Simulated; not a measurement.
# Cl_S in ZnS (F-43m), charge −1, part 2 of 2

One charge state (−1) of a substitutional impurity in ZnS (F-43m), run in a cell of 54 host atoms with 1 S taken out and 1 Cl put in.

Plane-wave PAW DFT, r2SCAN; relaxation and single points of a defect supercell at fixed charge in a uniform background.

So far: The structure; Relaxation, r2SCAN.

## (2) Relaxation, r2SCAN (continued)

Level of this step: plane-wave PAW DFT, r2SCAN; relaxation of all atoms of a defect supercell at fixed charge in a uniform background; PAW set soft_1.

Step by step:

```
step  energy less that of the first step (eV)  largest force component (eV/Å)
   1                                   0.0000                          1.2515
   2                                  -0.6470                          0.7115
   3                                  -0.9387                          0.0803
   4                                  -0.9422                          0.0362
   5                                  -0.9435                          0.0290
   6                                  -0.9439                          0.0121
```

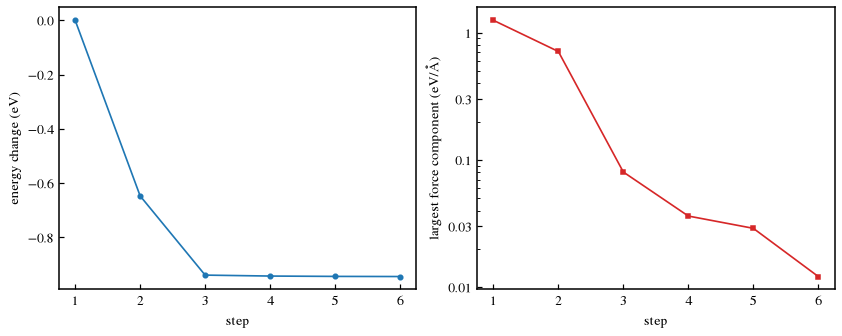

Energy and largest force along the relaxation.

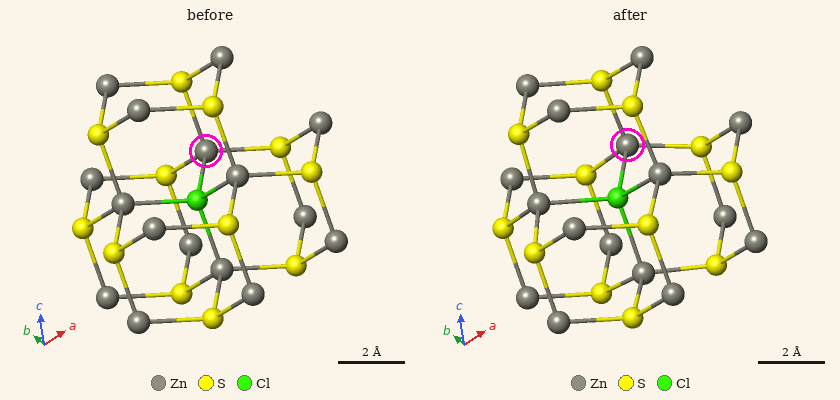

Before and after: the atoms that start within 5 Å of the centre. Zn35, which moves most, is ringed if it is among them.

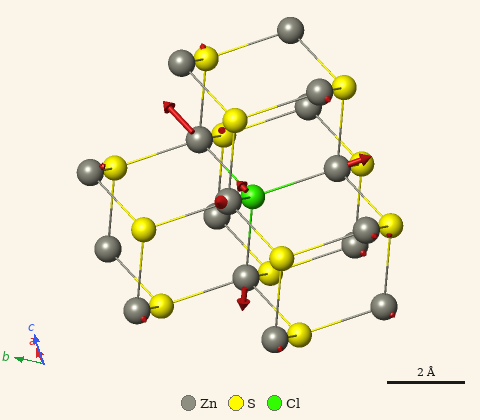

Displacements in the relaxation from the typed sites near the centre, exaggerated, the mean shift taken out; the longest in the cell stands for 0.27 Å.

The atoms that moved most (Å, from the sites as typed, ahead of the random displacement, the mean shift of all atoms taken out):

```
atom      dx      dy      dz  length
Zn35   0.158   0.158   0.159   0.275
Zn33  -0.082  -0.082   0.087   0.145
Zn29  -0.081   0.086  -0.082   0.144
Zn17   0.086  -0.080  -0.081   0.142
Cl10   0.052   0.053   0.059   0.095
 Zn7  -0.018  -0.018  -0.023   0.034
 S16   0.024  -0.003   0.024   0.034
 S28  -0.003   0.024   0.024   0.034
```

The largest force component ends at 0.0121 eV/Å, within the tolerance of 0.02 eV/Å. The energy fell by 0.94 eV, counted from the randomly displaced start.

Neighbours of Cl10 at the end:

```
atom  distance (Å)
Zn33         2.507
Zn29         2.512
Zn17         2.513
Zn35         2.515
 S28         3.766
 S16         3.768
 S12         3.770
 S26         3.814
 S14         3.814
 S22         3.817
 S52         3.820
  S6         3.823
 S48         3.824
```

## (3) Levels and charges at this geometry

The relaxed structure is kept and the sampling changed to a 2×2×2 shifted mesh. This run also reports how far each state near the gap is spread, and the spin density at the nuclei.

The sampling is now a 2×2×2 shifted mesh.

File qm1_M2.point/input.yaml:

```yaml
crystal:
  checkpoint: "../qm1_M2.relax.run"
  host: checkpoint
total_charge: -1
basis:
  ecutwfc: 500
  xc_grid: 2
hamiltonian:
  xc: r2scan
  pseudopotentials: { kind: paw, paw: { folder: soft_1 } }
kpoints:
  mp_grid: { grid: [2, 2, 2], shift: [0.5, 0.5, 0.5] }
magnetization:
  spin_polarized: true
  initial_magnetization: 2
  spin_locking: { lock_magnetization: hard }
scf:
  occupations: { method: fermi_dirac, width: 0.01 }
  max_iter: 100
output:
  forces: true
  eigenvalues: true
  charged_corrections:
    epsilon: 6.09
    static_epsilon: 9.21
    defect_position: [0.25, 0.583333, 0.583333]
  eigenstates: { localisation: true }
  populations: true
  efg: {}
  band_densities: [{ bands: [v1, v1] }, { bands: [c1, c1] }]
  write_density: true
  write_potential: true
  volumetric_format: npy
checkpoint:
  read: "../qm1_M2.relax.run"
  write: "../qm1_M2.point.run"
  compress: false
  write_wavefunctions: false
  write_every: 100000
```

The run is started by

```console
$ dft run input.yaml --threads 4 --pin off --max-ram 15073MiB --backend cpu --events-out ev --progress --plain --runs-dir out
```

Numbers of over 12 decimals in the logs are rounded to 6 here.

What it wrote:

```text
[...]
crystal.checkpoint: the structure is that of <dir>, a `relax` run, at its step 6: its result, under r2scan at a charge of -1 e; 54 atoms read, 0 with a starting moment; crystal.structure_sha256 for this input is
[...]
Crystal: 54 atoms, lattice volume = 1057.178 Å³
Basis set: ecut = 500 eV, 26813 PW (Γ), exchange–correlation on 180×180×180 points (8 copies of the dense FFT grid, shifted against one another)
Bands: 299, of which v1, the nominal top of the filled ones, is band 244 counted from 1 (243 counted from 0)
Symmetry: 1 space group operations
[...]
k-points: 4 of 8 (time reversal used)
[...]
Stability of the state it starts from, as read at its close in the collinear treatment: not read, because the mixer in use, unlike msr1, does not test its closes by its own steps (another_mixer); its run was given moments
Starting moments: Σ|m| = 2 μB on 54 of 54 sites; this step starts from the density that it was given
[...]
SCF iter  12: F=-114469.257201 eV  HF=-114469.257201 eV  |F-HF|=1.06e-8  |Δ(HF+E_count)|=   8.41e-9  Δρ=9.78e-7 (↑8.96e-7 ↓9.78e-7)  dr2=2.80e-8  dr2_τ=1.10e-10  dr2_m=1.09e-10  M=2.000 μB ∫|m|=2.023 μB  ethr=1.06e-11  ⟨swp⟩=8.0  Hψ=14373  notcnv=0
SCF 1 converged in 12 iterations: F = -114469.257201 eV  dr2 = 2.80e-8
[...]
this state was not tested for a lower state beside it, because the mixer in use, unlike msr1, does not test its closes by its own steps (another_mixer; see scf.mixing.algorithm and scf.lower_state_search)
SCF converged after 12 iterations
Magnetization: 2.0000 μB (245.0000 up, 243.0000 down)
Absolute magnetization: 2.0456 μB (∫|ρ↑−ρ↓|, with the PAW one-centre terms)
[...]
Per-site moments (μB) at R_I (Å): [(0.00741162, 0.960191), (0.013799, 0.959195), (0.00647362, 0.956576), [... 51 left out ...]
Free energy (F): -114469.257201 eV
[...]
Internal energy: -114469.255463 eV  (E = F + TS)
E sigma→0 (E₀):  -114469.256332 eV
Entropy (-TS):   -0.001738 eV (-0.032 meV/atom)
Fermi energy:    9.033976 (↑ 9.443723, ↓ 7.072616) eV
[...]
--- Forces (eV/Å), atoms counted from 1 ---
  atom   1  Zn     0.01908846     0.04531603     0.04578793
  atom   2  S     -0.03367870    -0.00911531    -0.00547709
  [... 1 atom left out ...]
  atom   4  S      0.00553744    -0.01433263     0.00529965
  [... 1 atom left out ...]
  atom   6  S      0.04852674    -0.02093013     0.01419618
  [... 3 atoms left out ...]
  atom  10  Cl    -0.04861906    -0.04969456    -0.05810151
  [... 6 atoms left out ...]
  atom  17  Zn     0.00413003    -0.04448826    -0.04427077
  [... 4 atoms left out ...]
  atom  22  S      0.01562713    -0.02439537     0.05035531
  [... 6 atoms left out ...]
  atom  29  Zn    -0.04509158     0.00362015    -0.04376686
  [... 3 atoms left out ...]
  atom  33  Zn    -0.04569004    -0.04691545     0.00577747
  [... 1 atom left out ...]
  atom  35  Zn    -0.00563156    -0.00810508    -0.00591547
  [... 10 atoms left out ...]
  atom  46  S     -0.01723610     0.00343457     0.00641322
  [... 1 atom left out ...]
  atom  48  S     -0.01989591     0.04994509     0.01610037
  [... 6 atoms left out ...]
  max |Σ_I F_I| component: 1.01e-3 eV/Å
--- PAW observables at the nuclei: V_zz in 10²¹ V/m², potentials from the cell's mean, atoms counted from 1 ---
  [... 6 lines on atoms farther from the defect left out ...]
  atom   4  S  V_zz =    +0.880650   η = 0.1752   by run symmetry: allowed
            electrostatic potential = -1632.740348 V   contact ρ = 19866.702941 e/Å³   contact ρ_s (e/Å³): all electrons +1.382642, valence +1.355254
  [... 2 lines on atoms farther from the defect left out ...]
  atom   6  S  V_zz =    +0.544605   η = 0.1835   by run symmetry: allowed
[...]
atom  10  Cl V_zz =    +0.216338   η = 0.4850   by run symmetry: allowed
[...]
atom  17  Zn V_zz =    +6.736385   η = 0.0472   by run symmetry: allowed
[...]
atom  22  S  V_zz =    +0.537980   η = 0.1848   by run symmetry: allowed
[...]
atom  29  Zn V_zz =    +6.744993   η = 0.0470   by run symmetry: allowed
[...]
atom  33  Zn V_zz =    +6.738779   η = 0.0493   by run symmetry: allowed
[...]
atom  35  Zn V_zz =    +7.946085   η = 0.0018   by run symmetry: allowed
[...]
atom  46  S  V_zz =    +0.875456   η = 0.1805   by run symmetry: allowed
[...]
atom  48  S  V_zz =    +0.541038   η = 0.1898   by run symmetry: allowed
[...]
--- Charged-cell corrections in eV (Makov–Payne, q = -1.000 e, ε = 6.090 of the electrons, 9.210 with the ions) ---
[...]
E_corr1          = +0.335193  (monopole, q²α_M/2εL)
  F Makov-Payne    = n/a  (the rows are of the electrons' constant alone; dft place-levels tells what screens the charge)
[...]
--- Band table (eV; the first three rows and the last of 8) ---
[...]
[... further k-points left out ...]
--- Löwdin populations: 54 sites ---
  site symbol       q [e]    m [muB]
     0     Zn     10.6904     0.0163
     1      S      7.1402     0.0111
  [... 1 atom left out ...]
     3      S      7.1379     0.0190
  [... 1 atom left out ...]
     5      S      7.1356     0.0189
  [... 3 atoms left out ...]
     9     Cl      7.6321     0.0121
  [... 6 atoms left out ...]
    16     Zn     10.7484     0.0863
  [... 4 atoms left out ...]
    21      S      7.1356     0.0189
  [... 6 atoms left out ...]
    28     Zn     10.7479     0.0857
  [... 3 atoms left out ...]
    32     Zn     10.7458     0.0835
  [... 1 atom left out ...]
    34     Zn     10.7279     0.0620
  [... 10 atoms left out ...]
    45      S      7.1379     0.0190
  [... 1 atom left out ...]
    47      S      7.1356     0.0189
  [... 6 atoms left out ...]
  spilling = 0.012052 (of n_electrons = 488.000000)
--- Band densities, each state counted as filled ---
  window                                       electrons  max residual (eV)  cut levels
  bands: [v1, v1]                    1.000000 + 1.000000             1.4e-4           0
  bands: [c1, c1]                    1.000000 + 1.000000             1.5e-4           0
```

The job ended after 8.7 min (4 threads of Arm Neoverse V1, shared host; peak memory 8.2 GiB).

Under r2SCAN at a 2×2×2 shifted mesh the largest force component on this structure is 0.10 eV/Å.

From eigenstates.tsv, first k-point; energies on the run's zero. The participation number counts the atoms that a state is spread over, of 54; bands count from 0.

```
spin  band  energy (eV)  occupation  participation  largest share on  share
down   237        4.877        1.00           38.0                S6   0.04
down   238        4.994        1.00           41.5               S36   0.04
down   239        5.070        1.00           40.8               S36   0.04
down   240        5.071        1.00           40.8               S36   0.04
down   241        5.479        1.00           39.0               S20   0.04
down   242        5.479        1.00           39.0               S42   0.04
down   243        8.659        0.00           50.6              Zn17   0.03
down   244        9.353        0.00           39.5              Cl10   0.05
down   245        9.551        0.00           43.1              Zn35   0.04
down   246        9.659        0.00           38.9              Zn45   0.05
down   247        9.800        0.00           44.4              Zn35   0.07
  up   239        5.047        1.00           40.9               S36   0.04
  up   240        5.047        1.00           40.9               S36   0.04
  up   241        5.458        1.00           38.9               S42   0.04
  up   242        5.458        1.00           38.9               S20   0.04
  up   243        8.535        1.00           45.9              Zn17   0.04
  up   244        9.203        1.00           36.0              Cl10   0.06
  up   245        9.467        0.09           40.8              Zn35   0.05
  up   246        9.579        0.00           37.7              Zn45   0.05
  up   247        9.725        0.00           44.2              Zn35   0.07
  up   248        9.759        0.00           48.4              Zn33   0.03
  up   249        9.759        0.00           48.2              Zn17   0.04
```

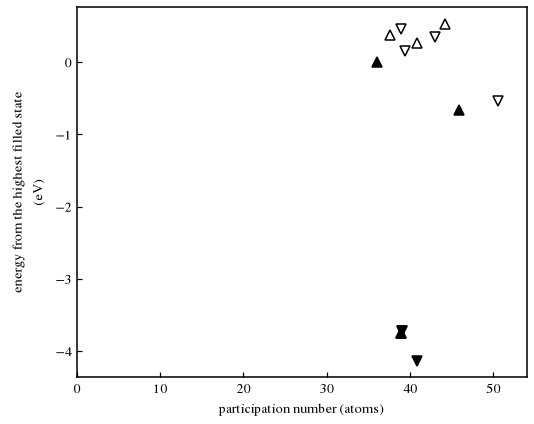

States next to the filling edge at the first k-point: energy against spread. Filled marks are occupied, open marks empty; triangles up and down are the spins.

Löwdin populations of the atoms near the centre, and their excess over far atoms of the same element, which can also hold differences between inequivalent host sites (the log counts sites from 0):

```
atom  distance from the centre (Å)  electrons  excess
Cl10                          0.09      7.632       -
Zn29                          2.48     10.748   0.055
Zn17                          2.48     10.748   0.056
Zn33                          2.48     10.746   0.053
Zn35                          2.60     10.728   0.035
  S6                          3.81      7.136  -0.006
 S22                          3.81      7.136  -0.006
 S48                          3.82      7.136  -0.006
```

The atoms' spheres hold 0.74 of the 2 μB, none over 0.04 μB.

Contact couplings A = (2/3) μ0 ge μB gN μN ρs / (2S h), for each element's most abundant magnetic isotope:

```
atom  isotope  distance from the centre (Å)  contact spin density (e/Å³)  A (MHz)
Cl10     35Cl                          0.09                         5.35    173.7
Zn17     67Zn                          2.48                         4.39     91.1
Zn29     67Zn                          2.48                         4.36     90.6
Zn33     67Zn                          2.48                         4.24     88.1
Zn35     67Zn                          2.60                         3.17     65.9
 S28      33S                          3.84                         1.44     36.7
 S16      33S                          3.84                         1.44     36.7
 S12      33S                          3.84                         1.44     36.7
 S46      33S                          3.82                         1.39     35.3
  S4      33S                          3.82                         1.38     35.2
```

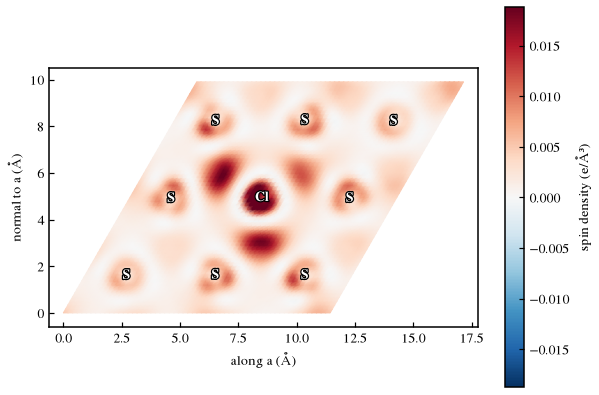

Spin density in the ac plane at fractional y = 0.583, through the centre, with atoms of S and Cl within 0.45 Å of it.

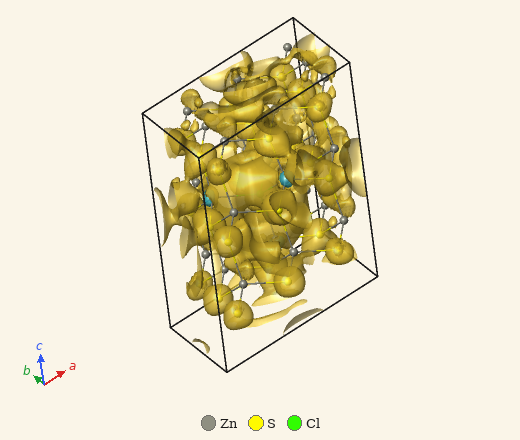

Surfaces of spin density = ±0.0028 e/Å³, which hold about 50 % of the integral of its size. The two colours are the two signs.

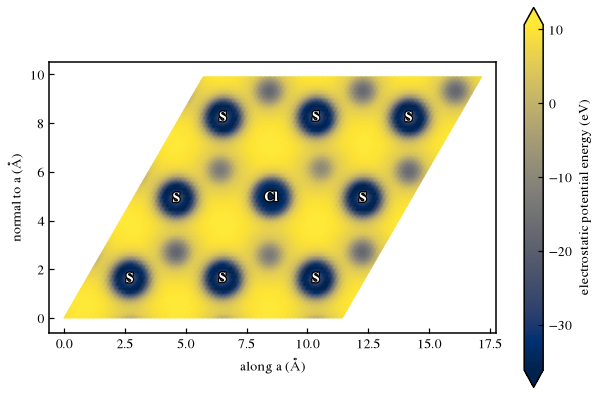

Electrostatic potential energy in the ac plane at fractional y = 0.583, through the centre, with atoms of S and Cl within 0.45 Å of it. With pseudopotentials it is smooth inside the atoms' cores, unlike the true potential.

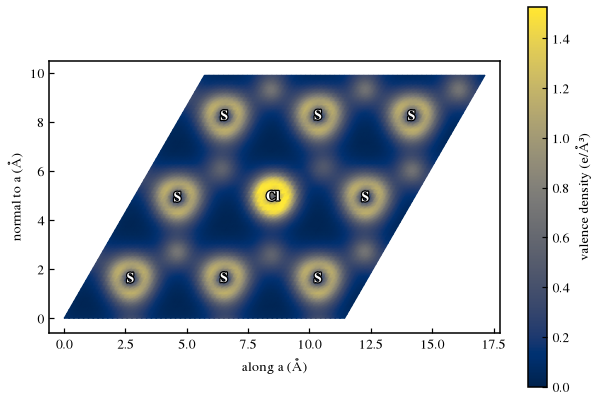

Valence density in the ac plane at fractional y = 0.583, through the centre, with atoms of S and Cl within 0.45 Å of it. It is the smooth field of the valence electrons, not physical close to the nuclei.

From the caveats of place-levels on the r2SCAN run of this state at a 2×2×2 shifted mesh, each cut to its opening words:

- charge −1 (2 μB): it parts from the run at its places by a charge that spreads by about 3.1 Å along one vector (1.6 Å or more is wide), by its potential at epsilon 6.09, taken [...]
- charge −1 (2 μB): its displacements don't fall off away from the defect: farther atoms stand 0.016 Å off the host's places
- charge −1 (2 μB): its moments are held at its close (magnetization.spin_locking), by a field of 0.392 eV a Bohr magneton, and its energy and levels are of the state that this [...]
- charge −1 (2 μB): flagged: stability check not made

## (4) Results

```
charge                                                                 : −1
total moment                                                           : 2.00 μB, locked in the input
energy over the lowest state of this charge, uncorrected               : 0.23 eV
energy gained in the first finished relaxation of this state as set up : 0.94 eV, from the randomly displaced start
largest displacement from the ideal sites                              : 0.27 Å
neighbours of Cl10                                                     : Zn 2.51, Zn 2.51, Zn 2.51, Zn 2.51, S 3.77, S 3.77, S 3.77, S 3.81, S 3.81, S 3.82, S 3.82, S 3.82, S 3.82 Å
move of Cl10 off its site                                              : 0.09 Å
states at the filling edge                                             : filled in part
```

At charge −1 the cell relaxes by 0.94 eV from its start (a figure that depends in part on that start) in its first finished relaxation; after the last one (r2SCAN) atoms stand up to 0.27 Å from the ideal sites. place-levels (r2SCAN) holds charge −1 at 0 μB (lowest) and 2 μB (0.22 eV over the lowest), and puts (0/−1) at 2.70 eV (with band filling) (no change of the lowest state) above the valence top, with a gap of 2.70 eV. Another run of this charge, with another spin or start, lies 0.23 eV lower under r2SCAN at a 2×2×2 shifted mesh, so this is not the ground state. The energy fell by 0.944 eV from the randomly displaced start; against the sites as typed, Zn35 ends farthest off, by 0.27 Å, once the mean shift is taken out. Under r2SCAN at a 2×2×2 shifted mesh, some levels at the filling edge are filled in part, under a smearing of 0.01 eV. Under r2SCAN the spin or a carrier reads as spread out; as far as it is, those hyperfine couplings shrink as the cell grows and aren't those of a centre alone. What this leaves open: r2SCAN makes the gap too small and tends to spread out bound carriers.

[Logs are printed without paths, hosts, clocks, repeated set-up lines and the standing remarks that a program may print on its own settings, such as how far it seeks lower states.]

[Hosts, paths, dates, database ids (printed as entryN), source tags and the programs' standing remarks are cut or masked in the printed files.]

[A defect's name tells the site on which it was built; relaxed atoms can leave that site.]

[For some hosts the program warned that the k-mesh of the response run may be too coarse for force constants and the static dielectric constant; such warnings are not shown here.]
